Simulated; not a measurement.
**ScAl3: a listed cell, distorted in several ways**

Aim: see how energy, forces, stress and gap of ScAl3 answer to moves of single atoms, further strains and shifts, distortions that keep the symmetry. Nothing is relaxed unless a step says so.

Computed with an electronic-structure code (DFT PBE, scalar-relativistic, plane waves, PAW, unless a step's input says otherwise).

## 1. The structure to begin with

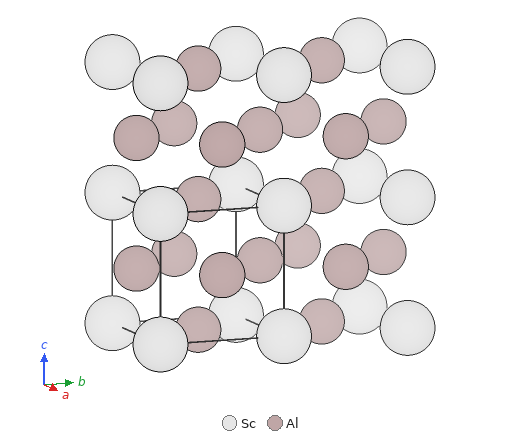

Start, viewed slightly off an axis; scandium white, aluminium light grey. 1×2×2 cells are drawn. Atoms on the faces are drawn again on the opposite ones.

As a file:

```
Sc Al
1.0
     4.08781    0.00000    0.00000
     0.00000    4.08781    0.00000
     0.00000    0.00000    4.08781
Sc Al
1 3
Direct
  0.00000 0.00000 0.00000
  0.50000 0.00000 0.50000
  0.00000 0.50000 0.50000
  0.50000 0.50000 0.00000
```

The structure comes from the Materials Project (structure only).

## 2. A change within the space group

Against the listed cell: strain xx, yy, zz, yz, xz, xy = +4.0, +4.0, +4.0, +0.0, +0.0, +0.0 %.

Contents of input.yaml:

```yaml
crystal:
  lattice:
    - [4.2513597109, 0.0, 0.0]
    - [0.0, 4.2513597109, 0.0]
    - [0.0, 0.0, 4.2513597109]
  atoms:
    - { symbol: Sc, position: [0.0, 0.0, 0.0] }
    - { symbol: Al, position: [0.5, 0.0, 0.5] }
    - { symbol: Al, position: [0.0, 0.5, 0.5] }
    - { symbol: Al, position: [0.5, 0.5, 0.0] }
basis:
  ecutwfc: 420
kpoints:
  mp_grid: { grid: [10, 10, 10] }
hamiltonian:
  xc: pbe
scf:
  occupations: { method: gaussian, width: 0.1 }
output:
  forces: true
  stress: true
  eigenvalues: true
  populations: true
```

Log, shortened:

```text
Warning: RAYON_NUM_THREADS=1 ignored (pool sized by the plan → 1); use --threads N
[...]
Pseudopotentials: kind: paw
Pseudopotential: Sc, paw, valence charge 11, recommended cutoff 420 eV (normal), Sc.paw
Pseudopotential: Al, paw, valence charge 3, recommended cutoff 420 eV (normal), Al.paw
Functional definition: PBE
[...]
Crystal: 4 atoms, lattice volume = 76.839 Å³
Basis set: ecut = 420 eV, 1503 PW (Γ), exchange–correlation on 60×60×60 points (8 copies of the dense FFT grid, shifted against one another)
Bands: 14, of which v1, the nominal top of the filled ones, is band 10 counted from 1 (9 counted from 0)
Symmetry: 48 space group operations
Space group: Pm-3m (ITA 221), of the structure as read, at distance tolerance 4.3e-5 Å
k-points: 56 of 1000
[...]
SCF iter   1: F=—  HF=-3749.948107 eV  |F-HF|=—  |Δ(HF+E_count)|=         —  Δρ=2.04e-3  dr2=9.25e-3  ethr=1.77e-3  ⟨swp⟩=5.5  Hψ=4478  notcnv=0
[...]
SCF iter   6: F=-3749.946079 eV  HF=-3749.946079 eV  |F-HF|=2.16e-10  |Δ(HF+E_count)|=   5.20e-8  Δρ=2.12e-6  dr2=2.69e-9  ethr=5.00e-10  ⟨swp⟩=4.5  Hψ=2839  notcnv=0
[...]
SCF converged after 6 iterations
Free energy (F): -3749.946079 eV
[...]
E sigma→0 (E₀):  -3749.941734 eV
Entropy (-TS):   -0.008688 eV (-2.172 meV/atom)
Fermi energy:    8.004433 eV
[...]
--- Forces (eV/Å), atoms counted from 1 ---
  atom   1  Sc    -0.00000000     0.00000000     0.00000000
  atom   2  Al    -0.00000000    -0.00000000    -0.00000000
  atom   3  Al     0.00000000     0.00000000    -0.00000000
  atom   4  Al     0.00000000     0.00000000     0.00000000
[...]
--- Stress (GPa, compression-positive) ---
       -7.228779       0.000000       0.000000
        0.000000      -7.228779       0.000000
        0.000000       0.000000      -7.228779
  P = ⅓ Tr σ = -7.2288 GPa (-72.288 kbar)
--- Band table (eV; the first three rows and the last of 56) ---
  k-point 0: bands = ["-41.3786", "-20.0391", "-20.0391", "-20.0391", "-1.4053", "5.5009", "5.5009", "6.2762", "6.2762", "6.2762", "9.2293", "9.2293", "9.2293", "9.2784"]
[...]
--- Löwdin populations: 4 sites ---
  site symbol       q [e]
     0     Sc     10.4590
     1     Al      3.1440
     2     Al      3.1440
     3     Al      3.1440
  spilling = 0.005447 (of n_electrons = 20.000000)
```

It took 3.7 s on 1 thread of an Arm CPU, shared host; peak memory 0.33 GiB.

By site:

```csv
atom,Löwdin electrons
Sc1,10.46
Al2,3.14
Al3,3.14
Al4,3.14
```

## 3. A change within the space group

Against the listed cell: strain xx, yy, zz, yz, xz, xy = +0.1, +0.1, +0.1, +0.0, +0.0, +0.0 %.

Changes to input.yaml since step 2:

```diff
@@ -2,5 +2,5 @@
   lattice:
-    - [4.2513597109, 0.0, 0.0]
-    - [0.0, 4.2513597109, 0.0]
-    - [0.0, 0.0, 4.2513597109]
+    - [4.0930798405, 0.0, 0.0]
+    - [0.0, 4.0930798405, 0.0]
+    - [0.0, 0.0, 4.0930798405]
   atoms:
@@ -22,2 +22 @@
   eigenvalues: true
-  populations: true
```

Log, shortened:

```text
Warning: RAYON_NUM_THREADS=1 ignored (pool sized by the plan → 1); use --threads N
[...]
[... 4 set-up lines as earlier in the session ...]
[...]
Crystal: 4 atoms, lattice volume = 68.573 Å³
Basis set: ecut = 420 eV, 1357 PW (Γ), exchange–correlation on 60×60×60 points (8 copies of the dense FFT grid, shifted against one another)
Bands: 14, of which v1, the nominal top of the filled ones, is band 10 counted from 1 (9 counted from 0)
[... 1 set-up line as earlier in the session ...]
Space group: Pm-3m (ITA 221), of the structure as read, at distance tolerance 4.1e-5 Å
k-points: 56 of 1000
[...]
SCF iter   1: F=—  HF=-3750.137942 eV  |F-HF|=—  |Δ(HF+E_count)|=         —  Δρ=2.78e-3  dr2=1.54e-2  ethr=1.77e-3  ⟨swp⟩=5.4  Hψ=4568  notcnv=0
[...]
SCF iter   6: F=-3750.134253 eV  HF=-3750.134253 eV  |F-HF|=2.13e-10  |Δ(HF+E_count)|=   4.36e-8  Δρ=2.67e-6  dr2=3.53e-9  ethr=5.00e-10  ⟨swp⟩=4.9  Hψ=3132  notcnv=0
[...]
SCF converged after 6 iterations
Free energy (F): -3750.134253 eV
[...]
E sigma→0 (E₀):  -3750.131233 eV
Entropy (-TS):   -0.006039 eV (-1.510 meV/atom)
Fermi energy:    9.221706 eV
[...]
--- Forces (eV/Å), atoms counted from 1 ---
  atom   1  Sc    -0.00000000    -0.00000000     0.00000000
  atom   2  Al    -0.00000000     0.00000000     0.00000000
  atom   3  Al     0.00000000    -0.00000000     0.00000000
  atom   4  Al    -0.00000000    -0.00000000    -0.00000000
[...]
--- Stress (GPa, compression-positive) ---
        0.780266      -0.000000       0.000000
        0.000000       0.780266       0.000000
        0.000000       0.000000       0.780266
  P = ⅓ Tr σ = 0.7803 GPa (7.803 kbar)
--- Band table (eV; the first three rows and the last of 56) ---
  k-point 0: bands = ["-39.7787", "-18.4795", "-18.4795", "-18.4795", "-0.7956", "6.5917", "6.5917", "7.3940", "7.3940", "7.3940", "10.4624", "10.5091", "10.5091", "10.5091"]
[...]
```

Wall time 2.8 s (1 thread of an Arm CPU, shared host); peak memory 0.34 GiB.

## 4. A distortion that keeps the symmetry

What differs from the listed cell: strain xx, yy, zz, yz, xz, xy = +2.2, +2.2, +2.2, +0.0, +0.0, +0.0 %.

Changes to input.yaml since step 3:

```diff
@@ -2,5 +2,5 @@
   lattice:
-    - [4.0930798405, 0.0, 0.0]
-    - [0.0, 4.0930798405, 0.0]
-    - [0.0, 0.0, 4.0930798405]
+    - [4.1781879733, 0.0, 0.0]
+    - [0.0, 4.1781879733, 0.0]
+    - [0.0, 0.0, 4.1781879733]
   atoms:
```

Log, shortened:

```text
Warning: RAYON_NUM_THREADS=1 ignored (pool sized by the plan → 1); use --threads N
[...]
[... 4 set-up lines as earlier in the session ...]
[...]
Crystal: 4 atoms, lattice volume = 72.940 Å³
Basis set: ecut = 420 eV, 1365 PW (Γ), exchange–correlation on 60×60×60 points (8 copies of the dense FFT grid, shifted against one another)
Bands: 14, of which v1, the nominal top of the filled ones, is band 10 counted from 1 (9 counted from 0)
[... 1 set-up line as earlier in the session ...]
Space group: Pm-3m (ITA 221), of the structure as read, at distance tolerance 4.2e-5 Å
k-points: 56 of 1000
[...]
SCF iter   1: F=—  HF=-3750.088458 eV  |F-HF|=—  |Δ(HF+E_count)|=         —  Δρ=2.46e-3  dr2=1.28e-2  ethr=1.77e-3  ⟨swp⟩=5.4  Hψ=4523  notcnv=0
[...]
SCF iter   6: F=-3750.085595 eV  HF=-3750.085595 eV  |F-HF|=1.83e-9  |Δ(HF+E_count)|=   4.77e-8  Δρ=2.94e-6  dr2=5.65e-9  ethr=5.00e-10  ⟨swp⟩=5.1  Hψ=3200  notcnv=0
[...]
SCF converged after 6 iterations
Free energy (F): -3750.085595 eV
[...]
E sigma→0 (E₀):  -3750.081642 eV
Entropy (-TS):   -0.007908 eV (-1.977 meV/atom)
Fermi energy:    8.551011 eV
[...]
--- Forces (eV/Å), atoms counted from 1 ---
  atom   1  Sc    -0.00000000    -0.00000000     0.00000000
  atom   2  Al     0.00000000     0.00000000     0.00000000
  atom   3  Al     0.00000000    -0.00000000    -0.00000000
  atom   4  Al     0.00000000    -0.00000000     0.00000000
[...]
--- Stress (GPa, compression-positive) ---
       -4.078102       0.000000       0.000000
        0.000000      -4.078102       0.000000
        0.000000       0.000000      -4.078102
  P = ⅓ Tr σ = -4.0781 GPa (-40.781 kbar)
--- Band table (eV; the first three rows and the last of 56) ---
  k-point 0: bands = ["-40.6575", "-19.3356", "-19.3356", "-19.3356", "-1.1371", "5.9930", "5.9930", "6.7711", "6.7711", "6.7711", "9.8064", "9.8064", "9.8064", "9.8092"]
[...]
```

Wall time 2.8 s (1 thread of an Arm CPU, shared host); peak memory 0.34 GiB.

## 5. A distortion that keeps the symmetry

The change: strain xx, yy, zz, yz, xz, xy = +3.9, +3.9, +3.9, +0.0, +0.0, +0.0 %.

Changes to input.yaml since step 4:

```diff
@@ -2,5 +2,5 @@
   lattice:
-    - [4.1781879733, 0.0, 0.0]
-    - [0.0, 4.1781879733, 0.0]
-    - [0.0, 0.0, 4.1781879733]
+    - [4.2463725869, 0.0, 0.0]
+    - [0.0, 4.2463725869, 0.0]
+    - [0.0, 0.0, 4.2463725869]
   atoms:
```

Log, shortened:

```text
Warning: RAYON_NUM_THREADS=1 ignored (pool sized by the plan → 1); use --threads N
[...]
[... 4 set-up lines as earlier in the session ...]
[...]
Crystal: 4 atoms, lattice volume = 76.569 Å³
Basis set: ecut = 420 eV, 1503 PW (Γ), exchange–correlation on 60×60×60 points (8 copies of the dense FFT grid, shifted against one another)
Bands: 14, of which v1, the nominal top of the filled ones, is band 10 counted from 1 (9 counted from 0)
[... 2 set-up lines as earlier in the session ...]
k-points: 56 of 1000
[...]
SCF iter   1: F=—  HF=-3749.960193 eV  |F-HF|=—  |Δ(HF+E_count)|=         —  Δρ=2.07e-3  dr2=9.50e-3  ethr=1.77e-3  ⟨swp⟩=5.5  Hψ=4488  notcnv=0
[...]
SCF iter   6: F=-3749.958112 eV  HF=-3749.958112 eV  |F-HF|=1.98e-10  |Δ(HF+E_count)|=   5.27e-8  Δρ=2.11e-6  dr2=2.68e-9  ethr=5.00e-10  ⟨swp⟩=4.4  Hψ=2836  notcnv=0
[...]
SCF converged after 6 iterations
Free energy (F): -3749.958112 eV
[...]
E sigma→0 (E₀):  -3749.953776 eV
Entropy (-TS):   -0.008673 eV (-2.168 meV/atom)
Fermi energy:    8.040692 eV
[...]
--- Forces (eV/Å), atoms counted from 1 ---
  atom   1  Sc    -0.00000000    -0.00000000     0.00000000
  atom   2  Al    -0.00000000    -0.00000000     0.00000000
  atom   3  Al     0.00000000     0.00000000     0.00000000
  atom   4  Al    -0.00000000    -0.00000000     0.00000000
[...]
--- Stress (GPa, compression-positive) ---
       -7.039774      -0.000000       0.000000
        0.000000      -7.039774       0.000000
        0.000000       0.000000      -7.039774
  P = ⅓ Tr σ = -7.0398 GPa (-70.398 kbar)
--- Band table (eV; the first three rows and the last of 56) ---
  k-point 0: bands = ["-41.3305", "-19.9922", "-19.9922", "-19.9922", "-1.3877", "5.5338", "5.5338", "6.3088", "6.3088", "6.3088", "9.2678", "9.2678", "9.2678", "9.3138"]
[...]
```

Wall time 2.9 s (1 thread of an Arm CPU, shared host); peak memory 0.34 GiB.

## 6. A distortion that keeps the symmetry

Against the listed cell: strain xx, yy, zz, yz, xz, xy = -2.5, -2.5, -2.5, +0.0, +0.0, +0.0 %.

Changes to input.yaml since step 5:

```diff
@@ -2,5 +2,5 @@
   lattice:
-    - [4.2463725869, 0.0, 0.0]
-    - [0.0, 4.2463725869, 0.0]
-    - [0.0, 0.0, 4.2463725869]
+    - [3.985120869, 0.0, 0.0]
+    - [0.0, 3.985120869, 0.0]
+    - [0.0, 0.0, 3.985120869]
   atoms:
```

Log, shortened:

```text
Warning: RAYON_NUM_THREADS=1 ignored (pool sized by the plan → 1); use --threads N
[...]
[... 4 set-up lines as earlier in the session ...]
[...]
Crystal: 4 atoms, lattice volume = 63.288 Å³
Basis set: ecut = 420 eV, 1237 PW (Γ), exchange–correlation on 54×54×54 points (8 copies of the dense FFT grid, shifted against one another)
Bands: 14, of which v1, the nominal top of the filled ones, is band 10 counted from 1 (9 counted from 0)
[... 1 set-up line as earlier in the session ...]
Space group: Pm-3m (ITA 221), of the structure as read, at distance tolerance 4.0e-5 Å
k-points: 56 of 1000
[...]
SCF iter   1: F=—  HF=-3749.982496 eV  |F-HF|=—  |Δ(HF+E_count)|=         —  Δρ=3.06e-3  dr2=1.75e-2  ethr=1.77e-3  ⟨swp⟩=5.3  Hψ=4559  notcnv=0
[...]
SCF iter   6: F=-3749.977874 eV  HF=-3749.977874 eV  |F-HF|=6.28e-10  |Δ(HF+E_count)|=   3.04e-8  Δρ=2.23e-6  dr2=1.88e-9  ethr=5.00e-10  ⟨swp⟩=4.3  Hψ=3106  notcnv=0
[...]
SCF converged after 6 iterations
Free energy (F): -3749.977874 eV
[...]
E sigma→0 (E₀):  -3749.975661 eV
Entropy (-TS):   -0.004427 eV (-1.107 meV/atom)
Fermi energy:    10.132605 eV
[...]
--- Forces (eV/Å), atoms counted from 1 ---
  atom   1  Sc    -0.00000000     0.00000000     0.00000000
  atom   2  Al    -0.00000000    -0.00000000     0.00000000
  atom   3  Al     0.00000000     0.00000000    -0.00000000
  atom   4  Al    -0.00000000     0.00000000     0.00000000
[...]
--- Stress (GPa, compression-positive) ---
        9.253613       0.000000       0.000000
        0.000000       9.253613       0.000000
        0.000000       0.000000       9.253613
  P = ⅓ Tr σ = 9.2536 GPa (92.536 kbar)
--- Band table (eV; the first three rows and the last of 56) ---
  k-point 0: bands = ["-38.5964", "-17.3302", "-17.3302", "-17.3302", "-0.3102", "7.3957", "7.3957", "8.2671", "8.2671", "8.2671", "11.3531", "11.4547", "11.4547", "11.4547"]
[...]
```

It took 2.6 s on 1 thread of an Arm CPU, shared host; peak memory 0.33 GiB.

## 7. One atom moved

Against the listed cell: atom 3 (Al) moved by 0.15 Å.

Contents of input.yaml:

```yaml
crystal:
  lattice:
    - [4.08780657, 0.0, 0.0]
    - [0.0, 4.08780657, 0.0]
    - [0.0, 0.0, 4.08780657]
  atoms:
    - { symbol: Sc, position: [0.0, 0.0, 0.0] }
    - { symbol: Al, position: [0.5, 0.0, 0.5] }
    - { symbol: Al, position: [-0.0212363277, 0.5062943291, 0.4707447018] }
    - { symbol: Al, position: [0.5, 0.5, 0.0] }
basis:
  ecutwfc: 420
kpoints:
  mp_grid: { grid: [10, 10, 10] }
hamiltonian:
  xc: pbe
scf:
  occupations: { method: gaussian, width: 0.1 }
output:
  forces: true
  stress: true
  eigenvalues: true
  populations: true
```

Log, shortened:

```text
Warning: RAYON_NUM_THREADS=1 ignored (pool sized by the plan → 1); use --threads N
[...]
[... 4 set-up lines as earlier in the session ...]
[...]
Crystal: 4 atoms, lattice volume = 68.308 Å³
Basis set: ecut = 420 eV, 1357 PW (Γ), exchange–correlation on 60×60×60 points (8 copies of the dense FFT grid, shifted against one another)
Bands: 14, of which v1, the nominal top of the filled ones, is band 10 counted from 1 (9 counted from 0)
Symmetry: 1 space group operations
Space group: P1 (ITA 1), of the structure as read, at distance tolerance 4.1e-5 Å
k-points: 504 of 1000 (time reversal used)
[...]
Free energy (F): -3750.066409 eV
[...]
E sigma→0 (E₀):  -3750.063429 eV
Entropy (-TS):   -0.005960 eV (-1.490 meV/atom)
Fermi energy:    9.262810 eV
[...]
--- Forces (eV/Å), atoms counted from 1 ---
  atom   1  Sc    -0.08333076     0.11628507    -0.51998392
  atom   2  Al    -0.16038085     0.05009080    -0.01914765
  atom   3  Al     0.42176530    -0.16970668     0.77642035
  atom   4  Al    -0.17805358     0.00332979    -0.23729032
[...]
--- Stress (GPa, compression-positive) ---
        1.480264      -0.063990       0.312963
       -0.063990       1.567644      -0.105125
        0.312963      -0.105125       1.581524
  P = ⅓ Tr σ = 1.5431 GPa (15.431 kbar)
--- Band table (eV; the first three rows and the last of 504) ---
  k-point 0: bands = ["-39.7252", "-18.4310", "-18.4278", "-18.4268", "-0.7804", "6.5816", "6.6328", "7.4191", "7.4291", "7.4691", "10.4784", "10.5380", "10.5536", "10.5571"]
[...]
--- Löwdin populations: 4 sites ---
  site symbol       q [e]
     0     Sc     10.5724
     1     Al      3.1053
     2     Al      3.1048
     3     Al      3.1058
  spilling = 0.005586 (of n_electrons = 20.000000)
```

Wall time 56 s (1 thread of an Arm CPU, shared host); peak memory 0.76 GiB.

By site:

```csv
atom,Löwdin electrons
Sc1,10.57
Al2,3.11
Al3,3.10
Al4,3.11
```

## 8. A distortion that keeps the symmetry

What differs from the listed cell: strain xx, yy, zz, yz, xz, xy = +1.0, +1.0, +1.0, +0.0, +0.0, +0.0 %.

Contents of input.yaml:

```yaml
crystal:
  lattice:
    - [4.1266816105, 0.0, 0.0]
    - [0.0, 4.1266816105, 0.0]
    - [0.0, 0.0, 4.1266816105]
  atoms:
    - { symbol: Sc, position: [0.0, 0.0, 0.0] }
    - { symbol: Al, position: [0.5, 0.0, 0.5] }
    - { symbol: Al, position: [0.0, 0.5, 0.5] }
    - { symbol: Al, position: [0.5, 0.5, 0.0] }
basis:
  ecutwfc: 420
kpoints:
  mp_grid: { grid: [10, 10, 10] }
hamiltonian:
  xc: pbe
scf:
  occupations: { method: gaussian, width: 0.1 }
output:
  forces: true
  stress: true
  eigenvalues: true
  populations: true
```

Log, shortened:

```text
Warning: RAYON_NUM_THREADS=1 ignored (pool sized by the plan → 1); use --threads N
[...]
[... 4 set-up lines as earlier in the session ...]
[...]
Crystal: 4 atoms, lattice volume = 70.275 Å³
Basis set: ecut = 420 eV, 1357 PW (Γ), exchange–correlation on 60×60×60 points (8 copies of the dense FFT grid, shifted against one another)
Bands: 14, of which v1, the nominal top of the filled ones, is band 10 counted from 1 (9 counted from 0)
[... 2 set-up lines as earlier in the session ...]
k-points: 56 of 1000
[...]
SCF iter   1: F=—  HF=-3750.134551 eV  |F-HF|=—  |Δ(HF+E_count)|=         —  Δρ=2.68e-3  dr2=1.46e-2  ethr=1.77e-3  ⟨swp⟩=5.4  Hψ=4541  notcnv=0
[...]
Free energy (F): -3750.131179 eV
[...]
E sigma→0 (E₀):  -3750.127793 eV
Entropy (-TS):   -0.006772 eV (-1.693 meV/atom)
Fermi energy:    8.952658 eV
[...]
--- Forces (eV/Å), atoms counted from 1 ---
  atom   1  Sc    -0.00000000     0.00000000     0.00000000
  atom   2  Al     0.00000000    -0.00000000    -0.00000000
  atom   3  Al     0.00000000    -0.00000000    -0.00000000
  atom   4  Al     0.00000000    -0.00000000     0.00000000
[...]
--- Stress (GPa, compression-positive) ---
       -1.310091      -0.000000       0.000000
       -0.000000      -1.310091       0.000000
       -0.000000       0.000000      -1.310091
  P = ⅓ Tr σ = -1.3101 GPa (-13.101 kbar)
--- Band table (eV; the first three rows and the last of 56) ---
  k-point 0: bands = ["-40.1308", "-18.8223", "-18.8223", "-18.8223", "-0.9345", "6.3519", "6.3519", "7.1416", "7.1416", "7.1416", "10.1996", "10.2275", "10.2275", "10.2275"]
[...]
--- Löwdin populations: 4 sites ---
  site symbol       q [e]
     0     Sc     10.5424
     1     Al      3.1158
     2     Al      3.1158
     3     Al      3.1158
  spilling = 0.005513 (of n_electrons = 20.000000)
```

It took 3.5 s on 1 thread of an Arm CPU, shared host; peak memory 0.33 GiB.

Site by site:

```csv
atom,Löwdin electrons
Sc1,10.54
Al2,3.12
Al3,3.12
Al4,3.12
```

## 9. All points side by side

| step | case | energy (meV/atom) | pressure (GPa) | largest force (eV/Å) | gap on the mesh (eV) |
| --- | --- | --- | --- | --- | --- |
| 2 | a change within the space group | +0.0 | -7.2 | 0.00 | 0.00 |
| 3 | a change within the space group | -47.4 | 0.8 | 0.00 | 0.00 |
| 4 | a distortion that keeps the symmetry | -35.0 | -4.1 | 0.00 | 0.00 |
| 5 | a distortion that keeps the symmetry | -3.0 | -7.0 | 0.00 | 0.00 |
| 6 | a distortion that keeps the symmetry | -8.5 | 9.3 | 0.00 | 0.00 |
| 7 | one atom moved | -30.4 | 1.5 | 0.90 | 0.00 |
| 8 | a distortion that keeps the symmetry | -46.5 | -1.3 | 0.00 | 0.00 |

Energies are counted from step 2, with the smearing taken to zero. A gap of 0.00 means none on the mesh at this level.

What this shows: Among the distorted cells of the listed formula and level the largest force, 0.90 eV/Å, acts on Al3 in step 7. The pressure is 9.3 GPa in the smallest cell and -7.2 GPa in the largest; between them shape and moved atoms count too. The distorted cells of the listed formula and level show no gap on the mesh.
